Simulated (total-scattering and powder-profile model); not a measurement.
# Preferred orientation in the powder pattern of Ag₃Sb

Ag₃Sb (space group P6̄m2, No. 187); a = 3.143 Å and c = 9.616 Å (computed by DFT). The lines were simulated for X-rays of 0.4138 Å, once for crystallites that point in all directions alike and once for a sample with a preferred orientation. Lines that stand closer than their width are drawn as one, and each pattern is scaled to its own strongest.

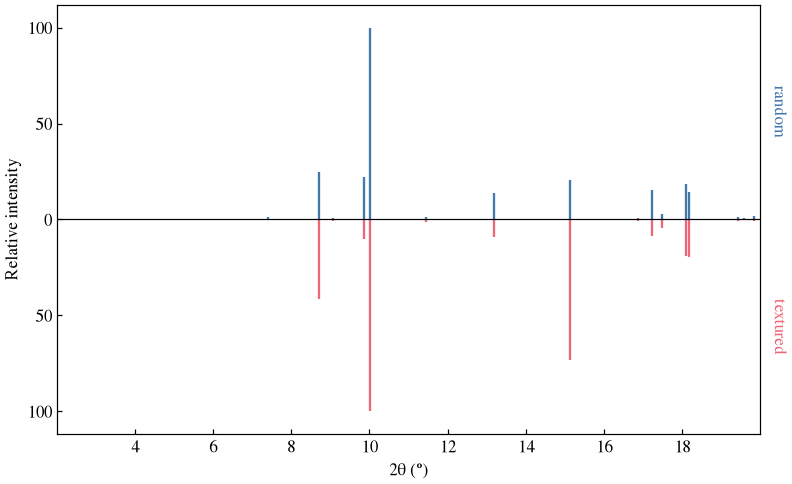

(110) at 15.1° changes most, from 21 % to 73 % of the strongest peak. The texture follows the March–Dollase function with parameter 0.5, under 1: crystallites lie mostly with (110) planes parallel to the sample's surface, as plates do, and reflections of planes near to them gain. Whether Ag₃Sb takes this structure at room conditions isn't tested here.
